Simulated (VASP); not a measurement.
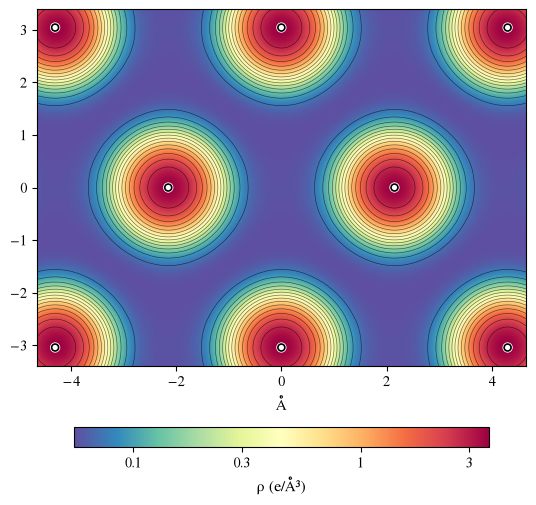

*Yb. Valence charge density (pseudo) on the (101̄) plane of the conventional cell. Circles mark the nuclei in the plane (Yb).*

Space group Im-3m; a structure from a database of computed crystals, not necessarily the ambient phase.

The calculation used Kohn-Sham DFT of a periodic cell, TB-mBJ, spin-orbit coupling, VASP PAW PBE potentials, recommended, 4f in core in VASP 6.6.1.

The density is the valence pseudo-density of a PAW calculation; it isn't the true density close to the nuclei.

```
CELL_PARAMETERS angstrom
4.30297 0.00000 0.00000
0.00000 4.30297 0.00000
0.00000 0.00000 4.30297
ATOMIC_POSITIONS crystal
Yb 0.00000 0.00000 0.00000
Yb 0.50000 0.50000 0.50000
```

### What does the map show?

Atoms in the plane: Yb. Yb–Yb (3.73 Å): the density is about 0.06 e/Å³ at the midpoint. Between the atoms the lowest density in this plane is 0.06 e/Å³.

The TB-mBJ single point with spin-orbit coupling behind this (2 atoms in its input) took 6.2 min on one MPI rank of Intel Xeon Platinum 8175M (Skylake/Cascade Lake). Launch command: `mpirun -np 1 vasp_ncl > vasp.out`. The host was shared with other jobs.
